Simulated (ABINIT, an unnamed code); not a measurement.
# Excitons of MgH2O2 (C2) on ever denser meshes, part 2 of 3

Aim: follow the lowest exciton of MgH2O2 (C2) as the mesh is refined.

ABINIT 10.8.3 and the unnamed code; LDA and many-body steps on it, plane waves. Known limits of the many-body steps: not at the basis limit; coarse k mesh; bindings not settled in the k mesh.

So far. Step 5 (Excitons): The lowest state lies at 5.424 eV, 1.442 eV under the direct gap. Step 6 (Triplet (no exchange term)): The lowest triplet lies at 5.368 eV; without spin-orbit coupling triplets are dark, so no spectrum is read.

## Step 7: Beyond Tamm-Dancoff

Level of this step: Bethe-Salpeter equation on LDA with a scissors shift, plane waves, norm-conserving pseudopotentials (ABINIT).

run.abi

```
acell 3*1.0 Angstrom
rprim 
  2.757685000000 -1.585117000000 -0.000000000000
  2.757685000000 1.585117000000 0.000000000000
  -0.421957000000 0.000000000000 4.872083000000
ntypat 3
znucl 12 1 8
natom 5
typat 1 2 2 3 3
xred 
  0.969525000000 0.030475000000 0.000000000000
  0.192992000000 0.412424000000 0.592471000000
  0.587576000000 0.807008000000 0.407529000000
  0.283862000000 0.341340000000 0.784642000000
  0.658660000000 0.716138000000 0.215358000000
pp_dirpath "pseudos"
pseudos "Mg.upf, H.upf, O.upf"
ecut 38
ngkpt 4 4 2
nshiftk 1
shiftk 0 0 0
kptopt 1
chksymbreak 0
istwfk *1
occopt 1
irdwfk 1
optdriver 99
bs_calctype 1
mbpt_sciss 2.898 eV
bs_loband 9
nband 14
bs_exchange_term 1
bs_coulomb_term 11
bs_coupling 1
bs_algorithm 1
bs_freq_mesh 0 11 0.1 eV
zcut 0.15 eV
ecuteps 4
ecutwfn 19
inclvkb 2
irdscr 1
indata_prefix "in"
outdata_prefix "out"
tmpdata_prefix "tmp"
```

Run with:

```sh
> OMP_NUM_THREADS=1 mpirun -n 4 abinit run.abi > log
```

Numbers of over 12 decimals in the logs are rounded to 6 here.

Log:

```text
.Version 10.8.3 of ABINIT. v10.8.2 released Aug 2026.

 Symmetries : space group C2 (#  5); Bravais mC (1-face-center monocl.)
[... echo of the input left out ...]
== DATASET  1 ==================================================================
-   mpi_nproc: 4, omp_nthreads: 1 (-1 if OMP is not activated)

--- !DatasetInfo
iteration_state: {dtset: 1, }
dimensions: {natom: 5, nkpt: 14, mband: 14, nsppol: 1, nspinor: 1, nspden: 1, mpw: 1148, }
cutoff_energies: {ecut:  19.0, pawecutdg:  -1.0, }
electrons: {nelect:   2.40000000E+01, charge:   0.00000000E+00, occopt:   1.00000000E+00, tsmear:   1.00000000E-02, }

 Exciton: Calculation of dielectric properties by solving the Bethe-Salpeter equation
 in frequency domain and reciprocal space on a transitions basis set.
 Based on a program developed by L. Reining, V. Olevano, F. Sottile,
 S. Albrecht, and G. Onida. Incorporated in ABINIT by M. Giantomassi.

.Using double precision arithmetic ; gwpc =  8

[... cell and pseudopotentials left out ...]
--------------------------------------------------------------------------------

 ==== K-mesh for the wavefunctions ====
 Number of points in the irreducible wedge :    14
[... list of points left out ...]
 Together with  2 symmetry operations and time-reversal symmetry
 yields    32 points in the full Brillouin Zone.

 ==== Q-mesh for the screening function ====
 Number of points in the irreducible wedge :    14
[... list of points left out ...]
 Together with  2 symmetry operations and time-reversal symmetry
 yields    32 points in the full Brillouin Zone.

 vcoul_init : cutoff-mode = AUXILIARY_FUNCTION
 q-points for optical limit:   1
     1)      0.000010    0.000020    0.000030
 setmesh: FFT mesh size selected  =    18x   18x   27
[...]
q = (  0.000000  0.825878  0.000000) [r.l.u.]
 q = (  0.000000  0.000000  1.465324) [r.l.u.]
 q = (  0.829399  0.829399 -0.126907) [r.l.u.]
 q = ( -0.476739  0.476739 -0.000000) [r.l.u.]
 q = (  0.000000  0.000000  1.465324) [r.l.u.]
 Number of electrons calculated from density =   23.9421; Expected =   24.0000
 average of density, n =  0.083294
 r_s =    1.4205
 omega_plasma =   27.8396 [eV]

. Writing resonant excitonic Hamiltonian on file out_BSR; file size=   0.00 [Gb].
. Writing coupling excitonic Hamiltonian on file out_BSC; file size=   0.00 [Gb].
. Direct diagonalization of the full excitonic Hamiltonian, Matrix size= 512
. Using LAPACK sequential version to solve FHv = ev with H positive definite.
 First excitonic eigenvalue:    5.42 [eV].
 Last  excitonic eigenvalue:   14.34 [eV].

 GW  direct gap       6.87  0.00 [eV]
 EXC direct gap       5.42  0.00 [eV]
 EXC binding energy   1.44  0.00 [eV]

 Excitonic eigenvalues up to the GW energy gap [eV]
257 (  5.42  0.00)
258 (  5.46  0.00)
259 (  5.90  0.00)
260 (  5.94  0.00)

 Macroscopic dielectric function:
 omega [eV] <KS_RPA_nlf>  <GW_RPA_nlf>  <BSE>
   0.0000   1.7990   0.0000   1.5702   0.0000   1.7101   0.0000
   0.1000   1.7992   0.0006   1.5702   0.0002   1.7103   0.0004
   0.2000   1.7998   0.0011   1.5704   0.0003   1.7106   0.0008
[...]
0.8000   1.8114   0.0048   1.5738   0.0014   1.7183   0.0031
   0.9000   1.8148   0.0055   1.5748   0.0015   1.7205   0.0035

 Writing KS-RPA macroscopic dielectric function without local fields to file: out_RPA_NLF_MDF
 Writing GW-RPA macroscopic dielectric function without local fields to file: out_GW_NLF_MDF
 Writing EXC Macroscopic dielectric function to file: out_EXC_MDF

== END DATASET(S) ==============================================================
================================================================================

 -outvars: echo values of variables after computation  --------
           etotal      0.0000000000E+00
            nband          14
             nkpt          14
          spgroup           5
 [... the other variables as echoed above ...]

 Calculation completed.
```

This step gave:

```yaml
direct_gap_of_the_transition_levels: 6.866 eV
transitions_in_the_window: 256
lowest_state: 5.42 eV
binding_of_the_lowest_state_below_the_direct_gap: 1.446 eV
coulomb_term_of_one_mesh_cell: 1.419 eV
```

The binding is 1.0 times the screened Coulomb term of one mesh cell (1.42 eV), so it is not shown settled.

The lowest state lies at 5.420 eV, 1.446 eV under the direct gap.

## Step 8: Dielectric constant by perturbation theory

This step: unnamed code; DFT, LDA, linear response to an electric field, plane waves, PAW.

ε∞ sets how strongly the crystal screens. Perturbation theory gives it with local fields and without a sum over empty bands.

input.yaml

```yaml
crystal:
  lattice:
    - [2.757685, -1.585117, 0.0]
    - [2.757685, 1.585117, 0.0]
    - [-0.421957, 0.0, 4.872083]
  atoms:
    - { symbol: Mg, position: [0.969525, 0.030475, 0.0] }
    - { symbol: H, position: [0.192992, 0.412424, 0.592471] }
    - { symbol: H, position: [0.587576, 0.807008, 0.407529] }
    - { symbol: O, position: [0.283862, 0.34134, 0.784642] }
    - { symbol: O, position: [0.65866, 0.716138, 0.215358] }
kpoints:
  mp_grid: { grid: [8, 8, 4] }
hamiltonian:
  xc: lda
scf:
  occupations: { method: fixed }
dielectric: {}
```

Run with:

```sh
> dft run input.yaml --threads 4 --pin off --max-ram 5529MiB --backend cpu --events-out ev --progress --plain --runs-dir out
```

Log:

```text
Engine: dft, x86_64-unknown-linux-gnu
Pseudopotentials: kind: paw
Pseudopotential: Mg, paw, valence charge 10, recommended cutoff 420 eV (normal), Mg.paw
Pseudopotential: H, paw, valence charge 1, recommended cutoff 420 eV (normal), H.paw
Pseudopotential: O, paw, valence charge 6, recommended cutoff 420 eV (normal), O.paw
Functional definition: SPW92
  exchange = slater_x
  correlation = pw_c
[...]
site 2:
[...]
site 3:
[...]
-0.04117   -0.07066   -1.35559
    site 4:
        -1.41127    0.00372   -0.04575
         0.01050   -1.49285    0.01576
        -0.04117    0.07066   -1.35559
  Z* charge neutrality: 2.363e-3 e pre-enforcement
  solved inside a basis spanned on kpoints, on 8×8×4 k-points, its susceptibility summed on 12×12×6: ε∞ is read to err by 6.0e-3, Z* by 1.2e-2 e (field_mesh: kpoints solves on kpoints); Z* is corrected for what the basis lacks
[key lines of the parts left out:]
SCF converged after 8 iterations
Free energy (F): -3047.175720 eV
Fermi energy:    2.442756 eV
```

Elapsed: 14 s, on 4 threads; peak memory 0.7 GiB; 52 s of CPU time.

The field response gives a mean ε∞ of 2.66, which the model screening below takes as its input.

## Step 9: Model screening

This step: ABINIT 10.8.3; Bethe-Salpeter equation on LDA with a scissors shift, plane waves, norm-conserving pseudopotentials.

Changes to run.abi since step 7:

```diff
@@ -29,9 +29,9 @@
 mbpt_sciss 2.898 eV
-bs_loband 9
+bs_loband 8
 nband 14
 bs_exchange_term 1
-bs_coulomb_term 11
-bs_coupling 1
-bs_algorithm 1
-bs_freq_mesh 0 11 0.1 eV
+bs_coulomb_term 21
+bs_coupling 0
+bs_algorithm 2
+bs_freq_mesh 0 13 0.1 eV
 zcut 0.15 eV
@@ -40,3 +40,6 @@
 inclvkb 2
-irdscr 1
+mdf_epsinf 2.66
+irdden 1
+bs_haydock_niter 300
+bs_haydock_tol -0.02 0
 indata_prefix "in"
```

Run with:

```sh
> OMP_NUM_THREADS=1 mpirun -n 4 abinit run.abi > log
```

Log:

```text
.Version 10.8.3 of ABINIT. v10.8.2 released Aug 2026.

 Symmetries : space group C2 (#  5); Bravais mC (1-face-center monocl.)
[... echo of the input left out ...]
== DATASET  1 ==================================================================
-   mpi_nproc: 4, omp_nthreads: 1 (-1 if OMP is not activated)

--- !DatasetInfo
iteration_state: {dtset: 1, }
dimensions: {natom: 5, nkpt: 14, mband: 14, nsppol: 1, nspinor: 1, nspden: 1, mpw: 1148, }
cutoff_energies: {ecut:  19.0, pawecutdg:  -1.0, }
[...]
0.1000   1.9229   0.0006   1.6673   0.0002   1.8314   0.0004
   0.2000   1.9235   0.0012   1.6674   0.0004   1.8318   0.0008
[...]
0.8000   1.9359   0.0051   1.6712   0.0015   1.8399   0.0033
   0.9000   1.9395   0.0058   1.6722   0.0017   1.8423   0.0038

== END DATASET(S) ==============================================================
================================================================================

 -outvars: echo values of variables after computation  --------
           etotal      0.0000000000E+00
            nband          14
             nkpt          14
          spgroup           5
 [... the other variables as echoed above ...]

 Calculation completed.
```

This step gave:

- direct gap of the transition levels: 6.866 eV
- transitions in the window: 320
- Coulomb term of one mesh cell: 1.386 eV

The ε₂ has structure finer than the step of the table below, so its rows give means over 1 eV, whole bins alone (the curve runs from 0 to 13 eV). Peaks (eV: height): BSE 5.5: 3.14, 7.2: 2.97, 8.7: 1.44, 9.4: 1.76, 10.5: 2.70, 12.2: 1.72; no electron-hole interaction 6.9: 1.73, 8.9: 2.03, 10.1: 1.53, 10.5: 1.47, 12.5: 2.64; Kohn-Sham, no shift 4.0: 1.73, 6.0: 2.03, 7.2: 1.53, 7.6: 1.47, 9.6: 2.64, 10.8: 2.42, 11.7: 1.33.

Mean over the three Cartesian directions of q; broadening 0.15 eV; transition window only. Limits: finite bands, cutoff and mesh; coarse k mesh; exciton not shown settled in the k mesh. Table of ε₂ by photon energy; means over each step:

```tsv
photon energy (eV)	BSE	no electron-hole interaction	Kohn-Sham, no shift
1	0.00419	0.00187	0.00660
2	0.00977	0.00406	0.0178
3	0.02	0.00703	0.0679
4	0.0516	0.0119	0.720
5	0.775	0.0230	0.183
6	0.787	0.0894	1.05
7	1.25	0.728	0.997
8	0.602	0.193	1.31
9	1.29	1.09	1.78
10	1.47	1.08	1.91
11	1.64	1.32	1.74
12	1.50	1.87	0.924
```

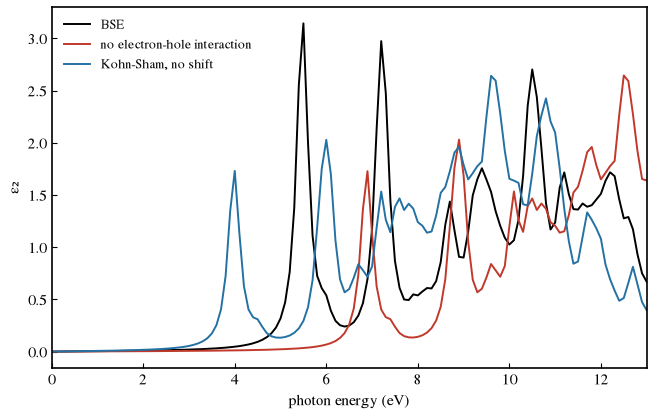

ε₂ against photon energy.

## Step 10: Empty states on the mesh, 6×6×4 mesh, 29 bands

This step: DFT, LDA, plane waves, norm-conserving pseudopotentials.

Changes to run.abi since step 9:

```diff
@@ -18,28 +18,15 @@
 ecut 38
-ngkpt 4 4 2
+ngkpt 6 6 4
 nshiftk 1
-shiftk 0 0 0
-kptopt 1
+shiftk 0.11 0.21 0.31
+kptopt 3
 chksymbreak 0
+iscf -2
+irdden 1
 istwfk *1
-occopt 1
-irdwfk 1
-optdriver 99
-bs_calctype 1
-mbpt_sciss 2.898 eV
-bs_loband 8
-nband 14
-bs_exchange_term 1
-bs_coulomb_term 21
-bs_coupling 0
-bs_algorithm 2
-bs_freq_mesh 0 13 0.1 eV
-zcut 0.15 eV
-ecuteps 4
-ecutwfn 19
-inclvkb 2
-mdf_epsinf 2.66
-irdden 1
-bs_haydock_niter 300
-bs_haydock_tol -0.02 0
+nband 29
+nbdbuf 4
+tolwfr 1e-09
+nstep 60
+prtvol 0
 indata_prefix "in"
```

Log:

```text
.Version 10.8.3 of ABINIT. v10.8.2 released Aug 2026.

 Symmetries : space group C2 (#  5); Bravais mC (1-face-center monocl.)
[... echo of the input left out ...]
== DATASET  1 ==================================================================
-   mpi_nproc: 4, omp_nthreads: 1 (-1 if OMP is not activated)

--- !DatasetInfo
iteration_state: {dtset: 1, }
dimensions: {natom: 5, nkpt: 144, mband: 29, nsppol: 1, nspinor: 1, nspden: 1, mpw: 3242, }
cutoff_energies: {ecut:  38.0, pawecutdg:  -1.0, }
[...]
-0.01043   -0.00894    0.00782    0.00984    0.16085    0.32122    0.43529    0.54071
   0.59131    0.61292    0.62852    0.64937    0.67415    0.73144    0.76011    0.79732
   0.81081    0.84554    0.89763    0.90641    0.95288
 prteigrs : prtvol=0 or 1, do not print more k-points.

== END DATASET(S) ==============================================================
================================================================================

 -outvars: echo values of variables after computation  --------
            nband          29
             nkpt         144
          spgroup           5
 [... the other variables as echoed above ...]

 Calculation completed.
```

This step gave:

* gap: 4.109 eV
* k of the valence top: 0.0183, 0.035, 0.0775
* k of the conduction bottom: 0.0183, 0.035, 0.0775
* least direct gap: 4.109 eV
* k points computed: 144
* lowest point of the top converged band, above the valence top: 21.80 eV

On this mesh the gap is 4.109 eV.

## Step 11: Denser, shifted k mesh (6×6×4)

This step: Bethe-Salpeter equation on LDA with a scissors shift, plane waves, norm-conserving pseudopotentials.

Changes to run.abi since step 10:

```diff
@@ -23,10 +23,23 @@
 chksymbreak 0
-iscf -2
+istwfk *1
+occopt 1
+irdwfk 1
+optdriver 99
+bs_calctype 1
+mbpt_sciss 2.898 eV
+bs_loband 7
+nband 14
+bs_exchange_term 1
+bs_coulomb_term 21
+bs_coupling 0
+bs_algorithm 2
+bs_freq_mesh 0 13 0.1 eV
+zcut 0.15 eV
+ecuteps 3
+ecutwfn 19
+inclvkb 2
+mdf_epsinf 2.66
 irdden 1
-istwfk *1
-nband 29
-nbdbuf 4
-tolwfr 1e-09
-nstep 60
-prtvol 0
+bs_haydock_niter 300
+bs_haydock_tol -0.02 0
 indata_prefix "in"
```

Log:

```text
.Version 10.8.3 of ABINIT. v10.8.2 released Aug 2026.

 Symmetries : space group C2 (#  5); Bravais mC (1-face-center monocl.)
[... echo of the input left out ...]
== DATASET  1 ==================================================================
-   mpi_nproc: 4, omp_nthreads: 1 (-1 if OMP is not activated)

--- !DatasetInfo
iteration_state: {dtset: 1, }
dimensions: {natom: 5, nkpt: 144, mband: 14, nsppol: 1, nspinor: 1, nspden: 1, mpw: 1149, }
cutoff_energies: {ecut:  19.0, pawecutdg:  -1.0, }
[...]
0.1000   1.9259   0.0005   1.6826   0.0002   1.8630   0.0004
   0.2000   1.9264   0.0010   1.6828   0.0003   1.8634   0.0008
[...]
0.8000   1.9366   0.0041   1.6862   0.0014   1.8712   0.0032
   0.9000   1.9395   0.0047   1.6872   0.0016   1.8734   0.0036

== END DATASET(S) ==============================================================
================================================================================

 -outvars: echo values of variables after computation  --------
           etotal      0.0000000000E+00
            nband          14
             nkpt         144
          spgroup           5
 [... the other variables as echoed above ...]

 Calculation completed.
```

Numbers from this step:

```yaml
direct_gap_of_the_transition_levels: 7.007 eV
transitions_in_the_window: 1728
coulomb_term_of_one_mesh_cell: 0.8394 eV
```

The ε₂ has structure finer than the step of the table below, so its rows give means over 0.5 eV, whole bins alone (the curve runs from 0 to 13 eV). Peaks (eV: height): BSE 6.00: 3.45, 6.70: 1.69, 10.10: 2.19; no electron-hole interaction 9.80: 1.17; Kohn-Sham, no shift 6.90: 1.17, 10.10: 2.09.

Mean over the three Cartesian directions of q; broadening 0.15 eV; transition window only. Limits: finite bands, cutoff and mesh; exciton not shown settled in the k mesh. Table of ε₂ by photon energy; means over each step:

```tsv
photon energy (eV)	BSE	no electron-hole interaction	Kohn-Sham, no shift
0.5	0.00191	8.4e-4	0.00252
1.0	0.00396	0.00172	0.00524
1.5	0.00624	0.00267	0.00848
2.0	0.00897	0.00370	0.0127
2.5	0.0124	0.00485	0.0191
3.0	0.0172	0.00621	0.0307
3.5	0.0242	0.00788	0.0646
4.0	0.0358	0.01000	0.320
4.5	0.0584	0.0128	0.447
5.0	0.118	0.0170	0.642
5.5	0.451	0.0236	0.868
6.0	2.26	0.0370	0.846
6.5	1.42	0.0851	1.04
7.0	1.18	0.396	1.08
7.5	0.686	0.446	0.947
8.0	0.790	0.726	1.33
8.5	0.900	0.848	1.63
9.0	1.11	0.875	1.70
9.5	1.38	1.09	1.71
10.0	1.96	1.05	2.01
10.5	1.76	0.973	1.90
11.0	1.42	1.45	1.75
11.5	1.39	1.64	1.37
12.0	1.38	1.67	0.972
12.5	1.19	1.77	0.815
```

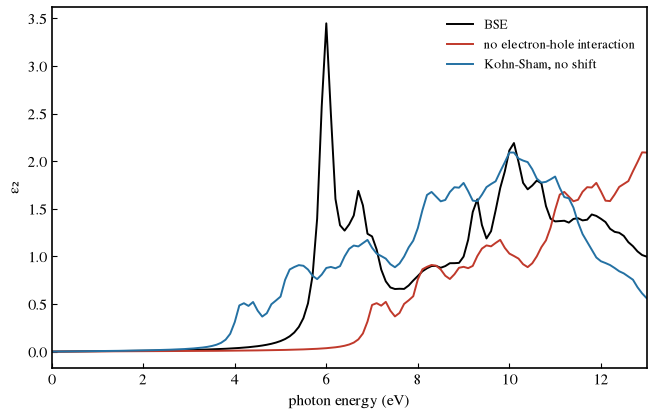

ε₂ against photon energy.

## Step 12: Empty states on the mesh, 8×8×4 mesh, 29 bands

This step: DFT, LDA, plane waves, norm-conserving pseudopotentials.

Changes to run.abi since step 11:

```diff
@@ -18,3 +18,3 @@
 ecut 38
-ngkpt 6 6 4
+ngkpt 8 8 4
 nshiftk 1
@@ -23,23 +23,10 @@
 chksymbreak 0
+iscf -2
+irdden 1
 istwfk *1
-occopt 1
-irdwfk 1
-optdriver 99
-bs_calctype 1
-mbpt_sciss 2.898 eV
-bs_loband 7
-nband 14
-bs_exchange_term 1
-bs_coulomb_term 21
-bs_coupling 0
-bs_algorithm 2
-bs_freq_mesh 0 13 0.1 eV
-zcut 0.15 eV
-ecuteps 3
-ecutwfn 19
-inclvkb 2
-mdf_epsinf 2.66
-irdden 1
-bs_haydock_niter 300
-bs_haydock_tol -0.02 0
+nband 29
+nbdbuf 4
+tolwfr 1e-09
+nstep 60
+prtvol 0
 indata_prefix "in"
```

Log:

```text
.Version 10.8.3 of ABINIT. v10.8.2 released Aug 2026.

 Symmetries : space group C2 (#  5); Bravais mC (1-face-center monocl.)
[... echo of the input left out ...]
== DATASET  1 ==================================================================
-   mpi_nproc: 4, omp_nthreads: 1 (-1 if OMP is not activated)

--- !DatasetInfo
iteration_state: {dtset: 1, }
dimensions: {natom: 5, nkpt: 256, mband: 29, nsppol: 1, nspinor: 1, nspden: 1, mpw: 3239, }
cutoff_energies: {ecut:  38.0, pawecutdg:  -1.0, }
[...]
-0.01005   -0.00881    0.00835    0.00988    0.16010    0.32075    0.43531    0.54193
   0.59231    0.61328    0.62764    0.64968    0.67418    0.73455    0.75774    0.79620
   0.81159    0.84410    0.89574    0.90591    0.95285
 prteigrs : prtvol=0 or 1, do not print more k-points.

== END DATASET(S) ==============================================================
================================================================================

 -outvars: echo values of variables after computation  --------
            nband          29
             nkpt         256
          spgroup           5
 [... the other variables as echoed above ...]

 Calculation completed.
```

This step gave:

```yaml
gap: 4.088 eV
k_of_the_valence_top: 0.0138, 0.0263, 0.0775
k_of_the_conduction_bottom: 0.0138, 0.0263, 0.0775
least_direct_gap: 4.088 eV
k_points_computed: 256
lowest_point_of_the_top_converged_band_above_the_valence_top: 21.82 eV
```

On this mesh the gap is 4.088 eV.

(Continued in part 3 of 3.)

[Paths, hosts, dates, memory and timing lines, banners, echoed tables and standing remarks are left out of the program output.]

[Logs are printed without paths, hosts, clocks, repeated set-up lines and the standing remarks that a program may print on its own settings, such as how far it seeks lower states.]

[Runs of the session that timed out or met a known fault of the program may be left out.]

[Hosts, paths, dates, database ids (printed as entryN), source tags and the programs' standing remarks are cut or masked in the printed files.]

[G0W0 gaps are taken among the corrected bands and points alone; a level outside them can change the order at an edge.]

[Where the unnamed code stands beside ABINIT at settings called matched, ABINIT's density can come from a denser mesh and the files from another edition; pairs whose starting gaps differed by over 0.03 eV were left out, so agreement reads better than it is.]
